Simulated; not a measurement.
# Refractive index and extinction of Ba₂NH

Ba₂NH, trigonal, space group R3̄m (No. 166), with a = 4.026 Å and c = 20.493 Å. The program computed the response with PBE, for independent particles, on a mesh of 10 × 10 × 10 k-points, with Gaussian lines of 0.17 eV full width. The curves follow from the dielectric function for the field along the optic axis.

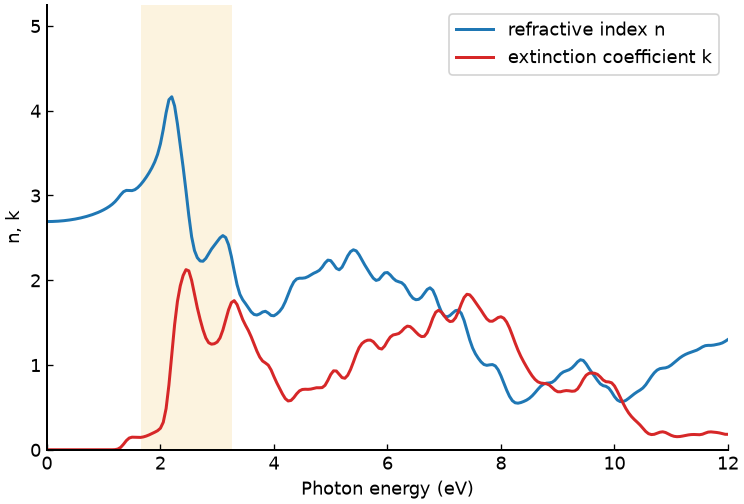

Far below the gap n is 2.69, and at 1.0 eV it has grown to 2.83. The smallest vertical gap on the mesh is 1.38 eV. n is largest at 2.2 eV, with 4.16. k, which sets how fast the wave dies away, is largest at 2.5 eV (2.12). Visible light is shaded.

Small bumps, above all near the onset, can be left over from the k-mesh. The attraction between electron and hole is left out; it would move strength to lower energies. Local fields are left out too. Since PBE tends to underestimate gaps, a measured spectrum probably starts at higher energy, and what the run absorbs below the true gap is an error of the functional.

The run (SCF and optical response, PBE, Ba2HN, 4 atoms, k-mesh 7×7×7, cutoff 420 eV, dense mesh 10×10×10) took 50 s on 4 threads of Arm Neoverse V2, shared host.
